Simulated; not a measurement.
# Structure of GaP

GaP, cubic, space group F4̄3m (No. 216), with a = 5.452 Å. This is the relaxed structure, by r²SCAN.

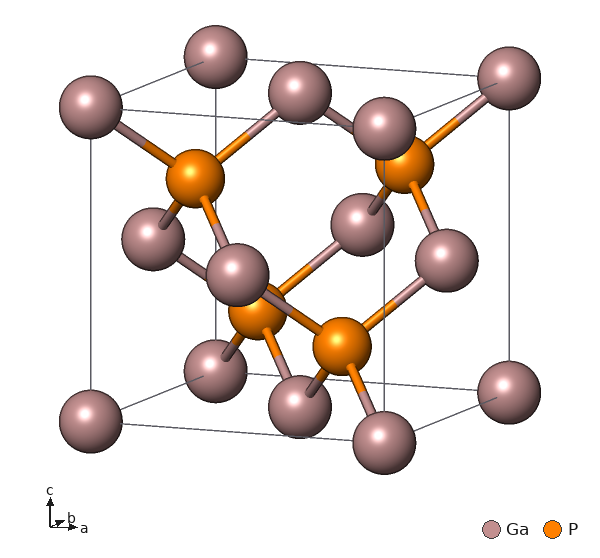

The picture shows more atoms than one cell owns: a corner is shared by eight cells, an edge by four and a face by two. That gives:

| element | place | drawn | share of each | atoms |
| --- | --- | --- | --- | --- |
| Ga | at a corner | 8 | 1/8 | 1 |
| Ga | on a face | 6 | 1/2 | 3 |
| P | inside | 4 | 1 | 4 |

So the cell holds 4 Ga and 4 P, which is four formula units of GaP.

Its volume is 162.02 Å³ and the atoms in it weigh 402.79 u, so the density is 402.79 × 1.6605 / 162.02 = 4.13 g/cm³.

Run time: 9.8 s on 4 threads of Arm Neoverse V2, shared host (cell relaxation, r2SCAN, GaP, 2 atoms, k-mesh 12×12×12, cutoff 500 eV).
